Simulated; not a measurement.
# The self-interstitial Mg_i (8-fold void) in MgO (Fm-3m) at charge −1, part 2 of 2

Wanted: the geometry of Mg_i (8-fold void) at charge −1 in MgO (Fm-3m), and the states that it brings. We take a cell of 54 host atoms with 1 Mg put in.

Plane-wave PAW DFT, PBEsol; relaxation and single points of a defect supercell at fixed charge in a uniform background.

So far: Set-up; Relaxing the atoms, PBEsol.

### 3. Single point on the relaxed structure

Level of this step: plane-wave PAW DFT, PBEsol; single point of a charged defect supercell on the structure relaxed with PBEsol; PAW set soft_1.

The relaxed structure is kept and the sampling changed to a 2×2×2 shifted mesh. This run also reports how far each state near the gap is spread, and the spin density at the nuclei.

The sampling is now a 2×2×2 shifted mesh.

Input file qm1_M1.point/input.yaml:

```yaml
crystal:
  checkpoint: "../qm1_M1.relax_smeared.run"
  host: checkpoint
total_charge: -1
basis:
  ecutwfc: 420
  xc_grid: 2
hamiltonian:
  xc: pbesol
  pseudopotentials: { kind: paw, paw: { folder: soft_1 }, xc_functional: pbe }
kpoints:
  mp_grid: { grid: [2, 2, 2], shift: [0.5, 0.5, 0.5] }
magnetization:
  spin_polarized: true
  initial_magnetization: 1
  spin_locking: { lock_magnetization: hard }
scf:
  occupations: { method: fermi_dirac, width: 0.01 }
  max_iter: 80
output:
  forces: true
  eigenvalues: true
  charged_corrections:
    epsilon: 3.24
    static_epsilon: 10.37
    defect_position: [0.25, 0.25, 0.916667]
  eigenstates: { localisation: true }
  populations: true
  efg: {}
  band_densities: [{ bands: [v1, v1] }, { bands: [c1, c1] }]
  write_density: true
  write_potential: true
  volumetric_format: npy
  elf: true
checkpoint:
  read: "../qm1_M1.relax_smeared.run"
  write: "../qm1_M1.point.run"
  compress: false
  write_wavefunctions: false
  write_every: 100000
```

Launch:

```console
dft run input.yaml --threads 4 --pin off --max-ram 7536MiB --backend cpu --events-out ev --progress --plain --runs-dir out
```

Numbers of over 12 decimals in the logs are rounded to 6 here.

Output:

```text
[...]
crystal.checkpoint: the structure is that of <dir>, a `relax` run, at its step 12: its result, under pbesol at a charge of -1 e; 55 atoms read, 0 with a starting moment; crystal.structure_sha256 for this input is
[...]
Crystal: 55 atoms, lattice volume = 505.423 Å³
Basis set: ecut = 420 eV, 9841 PW (Γ), exchange–correlation on 120×120×120 points (8 copies of the dense FFT grid, shifted against one another)
Bands: 277, of which v1, the nominal top of the filled ones, is band 222 counted from 1 (221 counted from 0)
Symmetry: 1 space group operations
[...]
k-points: 4 of 8 (time reversal used)
[...]
Starting moments: Σ|m| = 1 μB on 55 of 55 sites; this step starts from the density that it was given
[...]
iter 1 solved again at ethr=5.84e-5 eV; its pass at ethr=3.10e-3 eV (dr2=2.59e-1 eV) is discarded
[...]
SCF iter  10: F=-68735.184002 eV  HF=-68735.184002 eV  |F-HF|=4.51e-10  |Δ(HF+E_count)|=   6.32e-9  Δρ=4.63e-7 (↑4.01e-7 ↓4.63e-7)  dr2=1.81e-9  dr2_m=3.03e-10  M=1.000 μB ∫|m|=1.017 μB  ethr=2.75e-12  ⟨swp⟩=7.0  Hψ=10277  notcnv=0
SCF 1 converged in 10 iterations: F = -68735.184002 eV  dr2 = 1.81e-9
[...]
SCF converged after 10 iterations
Stability checked in part: among states of this total moment the steps that led to this state did not find it unstable. No probe was made; neither looks for a lower state of another moment (fixed_total_moment; see scf.lower_state_search)
Magnetization: 1.0000 μB (222.0000 up, 221.0000 down)
Absolute magnetization: 1.0140 μB (∫|ρ↑−ρ↓|, with the PAW one-centre terms)
[...]
Per-site moments (μB) at R_I (Å): [(0.00284763, 0.802878), (0.011591, 0.881292), (0.00677228, 0.861257), [... 52 left out ...]
Free energy (F): -68735.184002 eV
[...]
Internal energy: -68735.184002 eV  (E = F + TS)
E sigma→0 (E₀):  -68735.184002 eV
Fermi energy:    14.365818 (↑ 14.610278, ↓ 13.998088) eV
[...]
--- Forces (eV/Å), atoms counted from 1 ---
  atom   1  Mg     0.02022962     0.02039538     0.12244024
  atom   2  O      0.16219470     0.16083282    -0.11585498
  [... 3 atoms left out ...]
  atom   6  O      0.00277165     0.00409226    -0.48793919
  atom   7  Mg    -0.13260206    -0.00506122     0.13357849
  [... 4 atoms left out ...]
  atom  12  O      0.48908474     0.07743071    -0.00390168
  [... 6 atoms left out ...]
  atom  19  Mg    -0.00438589    -0.13313586     0.13486015
  [... 4 atoms left out ...]
  atom  24  O      0.07669998     0.49106521    -0.00478943
  atom  25  Mg    -0.14640739    -0.14604184    -0.01020477
  [... 3 atoms left out ...]
  atom  29  Mg     0.22240844     0.22309352    -0.20898068
  [... 17 atoms left out ...]
  atom  47  Mg    -0.01617576    -0.19090573    -0.19982490
  [... 7 atoms left out ...]
  atom  55  Mg    -0.25595729    -0.25707900     0.24504998
  max |Σ_I F_I| component: 1.85e-6 eV/Å
--- PAW observables at the nuclei: V_zz in 10²¹ V/m², potentials from the cell's mean, atoms counted from 1 ---
  [... 2 lines on atoms farther from the defect left out ...]
  atom   2  O  V_zz =    +1.170921   η = 0.1093   by run symmetry: allowed
            electrostatic potential = -623.950259 V   contact ρ = 2147.293371 e/Å³   contact ρ_s (e/Å³): all electrons +0.864959, valence +0.859113
  [... 6 lines on atoms farther from the defect left out ...]
  atom   6  O  V_zz =    -3.682926   η = 0.2380   by run symmetry: allowed
[...]
atom   7  Mg V_zz =    +1.099746   η = 0.2961   by run symmetry: allowed
[...]
atom  12  O  V_zz =    -3.682503   η = 0.3213   by run symmetry: allowed
[...]
atom  19  Mg V_zz =    +1.101152   η = 0.2915   by run symmetry: allowed
[...]
atom  24  O  V_zz =    -3.677962   η = 0.3217   by run symmetry: allowed
[...]
atom  25  Mg V_zz =    +1.110891   η = 0.3152   by run symmetry: allowed
[...]
atom  29  Mg V_zz =    +2.160554   η = 0.0325   by run symmetry: allowed
[...]
atom  47  Mg V_zz =    -0.251077   η = 0.1961   by run symmetry: allowed
[...]
atom  55  Mg V_zz =    +2.174579   η = 0.0255   by run symmetry: allowed
[...]
--- Charged-cell corrections in eV (Makov–Payne, q = -1.000 e, ε = 3.240 of the electrons, 10.370 with the ions) ---
[...]
E_corr1          = +0.805746  (monopole, q²α_M/2εL)
  F Makov-Payne    = n/a  (the rows are of the electrons' constant alone; dft place-levels tells what screens the charge)
[...]
--- Band table (eV; the first three rows and the last of 8) ---
[...]
[... further k-points left out ...]
--- Löwdin populations: 55 sites ---
  site symbol       q [e]    m [muB]
     0     Mg      8.4895     0.0142
     1      O      7.3834     0.0132
  [... 3 atoms left out ...]
     5      O      7.4113     0.0197
     6     Mg      8.5100     0.0166
  [... 4 atoms left out ...]
    11      O      7.4110     0.0202
  [... 6 atoms left out ...]
    18     Mg      8.5100     0.0166
  [... 4 atoms left out ...]
    23      O      7.4110     0.0201
    24     Mg      8.5050     0.0080
  [... 3 atoms left out ...]
    28     Mg      8.8894     0.0994
  [... 17 atoms left out ...]
    46     Mg      8.5102     0.0049
  [... 7 atoms left out ...]
    54     Mg      8.8324     0.0872
  spilling = 0.009752 (of n_electrons = 443.000000)
--- Band densities, each state counted as filled ---
  window                                       electrons  max residual (eV)  cut levels
  bands: [v1, v1]                    1.000000 + 1.000000             4.2e-4           0
  bands: [c1, c1]                    1.000000 + 1.000000             4.6e-4           0
```

Elapsed: 1.9 min, on 4 threads of Arm Neoverse V1, shared host; peak memory 2.9 GiB.

Under PBEsol at a 2×2×2 shifted mesh the largest force component on this structure is 0.50 eV/Å, so it isn't at rest in these settings.

States next to the filling edge at the first k-point, on the run's own zero (eigenstates.tsv). The participation number counts the atoms that a state is spread over, of 55; bands count from 0.

| spin | band | energy (eV) | occupation | participation | largest share on | share |
| --- | --- | --- | --- | --- | --- | --- |
| down | 215 | 7.803 | 1.00 | 16.2 | O12 | 0.12 |
| down | 216 | 7.872 | 1.00 | 25.1 | O6 | 0.08 |
| down | 217 | 7.929 | 1.00 | 21.0 | O6 | 0.11 |
| down | 218 | 8.122 | 1.00 | 27.9 | O54 | 0.06 |
| down | 219 | 8.193 | 1.00 | 25.3 | O6 | 0.06 |
| down | 220 | 12.922 | 1.00 | 38.1 | Mg29 | 0.08 |
| down | 221 | 14.376 | 0.00 | 20.4 | Mg29 | 0.14 |
| down | 222 | 15.130 | 0.00 | 45.0 | Mg29 | 0.04 |
| down | 223 | 15.530 | 0.00 | 31.3 | Mg29 | 0.06 |
| down | 224 | 15.568 | 0.00 | 40.1 | O6 | 0.05 |
| down | 225 | 15.730 | 0.00 | 47.1 | O2 | 0.05 |
| up | 216 | 7.853 | 1.00 | 25.5 | O54 | 0.07 |
| up | 217 | 7.903 | 1.00 | 22.0 | O6 | 0.10 |
| up | 218 | 8.104 | 1.00 | 27.8 | O54 | 0.06 |
| up | 219 | 8.169 | 1.00 | 25.8 | O6 | 0.06 |
| up | 220 | 12.767 | 1.00 | 29.1 | Mg29 | 0.10 |
| up | 221 | 14.125 | 1.00 | 20.8 | Mg29 | 0.14 |
| up | 222 | 15.039 | 0.00 | 45.8 | Mg29 | 0.04 |
| up | 223 | 15.431 | 0.00 | 29.5 | Mg29 | 0.06 |
| up | 224 | 15.491 | 0.00 | 40.2 | O6 | 0.05 |
| up | 225 | 15.659 | 0.00 | 46.6 | O2 | 0.05 |
| up | 226 | 15.780 | 0.00 | 47.4 | O4 | 0.04 |

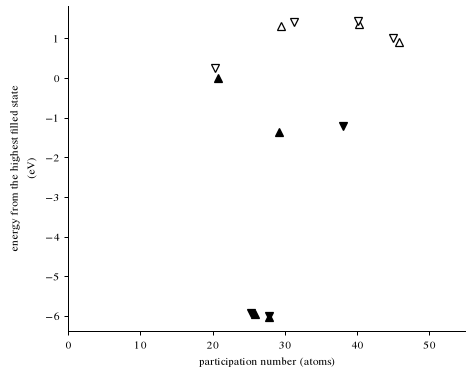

States next to the filling edge at the first k-point: energy against spread. Filled marks are occupied, open marks empty; triangles up and down are the spins.

Under PBEsol at the first k-point of a 2×2×2 shifted mesh, the highest filled state is spin up, spread over 21 of 55 atoms, and the lowest empty one, 0.25 eV above it, is spin down, spread over 20 of 55 atoms.

Löwdin populations of the atoms near the centre, and their excess over far atoms of the same element, which can also hold differences between inequivalent host sites (the log counts sites from 0):

```
atom  distance from the centre (Å)  electrons  excess
Mg55                          0.56      8.832   0.333
  O2                          1.69      7.383  -0.017
 O24                          1.92      7.411   0.011
 O12                          1.92      7.411   0.011
  O6                          1.92      7.411   0.011
Mg25                          2.06      8.505   0.006
Mg19                          2.06      8.510   0.011
 Mg7                          2.06      8.510   0.011
```

The atoms' spheres hold 0.41 of the 1 μB, none over 0.03 μB.

Isotropic hyperfine couplings from the contact spin densities (Fermi contact term with core polarisation, no dipolar part), the largest:

| atom | isotope | distance from the centre (Å) | contact spin density (e/Å³) | A (MHz) |
| --- | --- | --- | --- | --- |
| O50 | 17O | 5.49 | 1.01 | -90.3 |
| O2 | 17O | 1.69 | 0.865 | -77.7 |
| O26 | 17O | 5.38 | 0.737 | -66.2 |
| O38 | 17O | 3.53 | 0.714 | -64.1 |
| O14 | 17O | 3.53 | 0.714 | -64.1 |
| O32 | 17O | 3.53 | 0.710 | -63.8 |
| O44 | 17O | 3.53 | 0.710 | -63.7 |
| O16 | 17O | 4.59 | 0.695 | -62.4 |
| O40 | 17O | 4.59 | 0.695 | -62.4 |
| O52 | 17O | 5.45 | 0.651 | -58.5 |

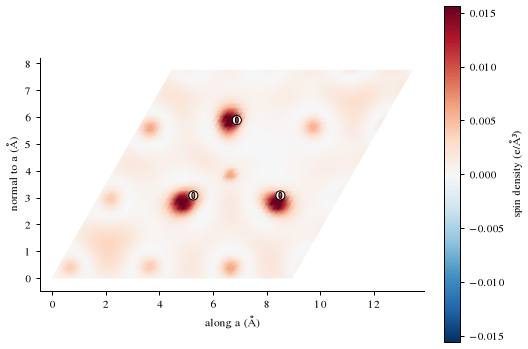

Spin density in the ab plane at fractional z = 0.917, through the centre, with atoms of O within 0.45 Å of it.

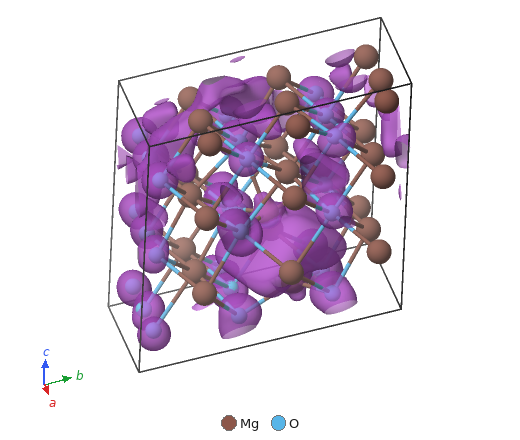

Surfaces of spin density = ±0.0038 e/Å³, which hold about 50 % of the integral of its size. The two colours are the two signs. Bonds to atoms that aren't drawn are left out.

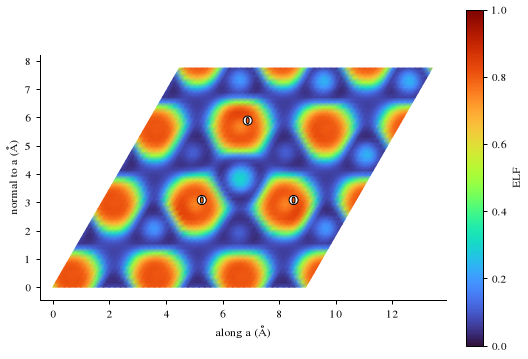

ELF in the ab plane at fractional z = 0.917, through the centre, with atoms of O within 0.45 Å of it. It is the smooth field of the valence electrons, not physical close to the nuclei.

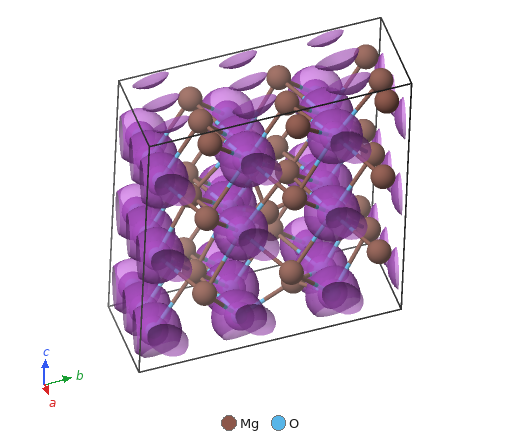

Surface of ELF = 0.76. Bonds to atoms that aren't drawn are left out.

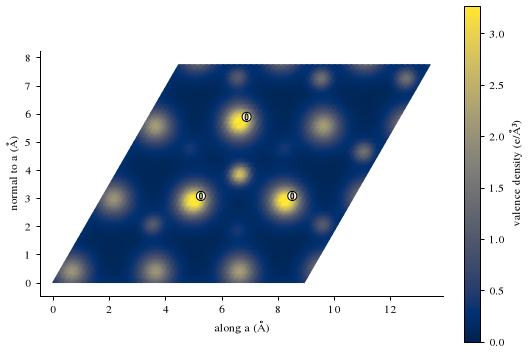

Valence density in the ab plane at fractional z = 0.917, through the centre, with atoms of O within 0.45 Å of it. It is the smooth field of the valence electrons, not physical close to the nuclei.

From the caveats of place-levels on the PBEsol run of this state at a 2×2×2 shifted mesh, each cut to its opening words:

- charge −1 (1 μB): it parts from the run at its places by a charge that spreads by about 2.9 Å along one vector (1.3 Å or more is wide), by its potential at epsilon 3.24, taken [...]
- charge −1 (1 μB): its alignment with the host at atomic sites is doubtful: the mean over the far sites moves by -0.1721 eV from their farther parts to their nearer, more than [...]
- charge −1 (1 μB): the host's ions (past the first shell or, of a walk that freed a part, those that it held) aren't shown at rest: they stand up to 0.181 Å off their sites, 1.78 [...]
- charge −1 (1 μB): its displacements don't fall off away from the defect: farther atoms stand 0.034 Å off the host's places

### 4. Results

| Item | Value |
| --- | --- |
| charge | −1 |
| total moment | 1.00 μB, locked in the input |
| energy gained in the first finished relaxation of this state as set up | 8.67 eV, from the start as set up |
| largest displacement from the places given at the start | 0.96 Å |
| neighbours of Mg55 | O 1.88, O 1.88, O 1.88, Mg 2.22, O 2.25, Mg 2.33, Mg 2.33, Mg 2.33 Å |
| highest filled state at the first k-point | spin up, spread over 21 of 55 atoms |
| lowest empty state at the first k-point | 0.25 eV above it, spin down, spread over 20 of 55 atoms |

**Reading.** At charge −1 the cell relaxes by 8.67 eV from its start (a figure that depends in part on that start) in its first finished relaxation; after the last one (PBEsol) atoms stand up to 0.96 Å from the places given at the start; at the first k-point the highest filled state is spread over 21 of 55 atoms and the lowest empty one lies 0.25 eV above it. place-levels (PBEsol) holds charge −1 at 1 μB. The energy fell by 8.671 eV from the randomly displaced start; against the sites as typed, Mg29 ends farthest off, by 0.96 Å, once the mean shift is taken out. Against a neutral run at the same places, place-levels reads the difference in charge as wide (2.94 Å where it is widest against the cell, wide from 1.26 Å); the carrier so read can be that of either run. Under PBEsol the spin or a carrier reads as spread out; as far as it is, those hyperfine couplings shrink as the cell grows and aren't those of a centre alone. What this leaves open: the images are only 8.9 Å apart; PBEsol makes the gap too small and tends to spread out bound carriers; force components of up to 0.50 eV/Å remain in a run at the final settings.

[Logs are printed without paths, hosts, clocks, repeated set-up lines and the standing remarks that a program may print on its own settings, such as how far it seeks lower states.]

[Hosts, paths, dates, database ids (printed as entryN), source tags and the programs' standing remarks are cut or masked in the printed files.]

[A defect's name tells the site on which it was built; relaxed atoms can leave that site.]

[For some hosts the program warned that the k-mesh of the response run may be too coarse for force constants and the static dielectric constant; such warnings are not shown here.]
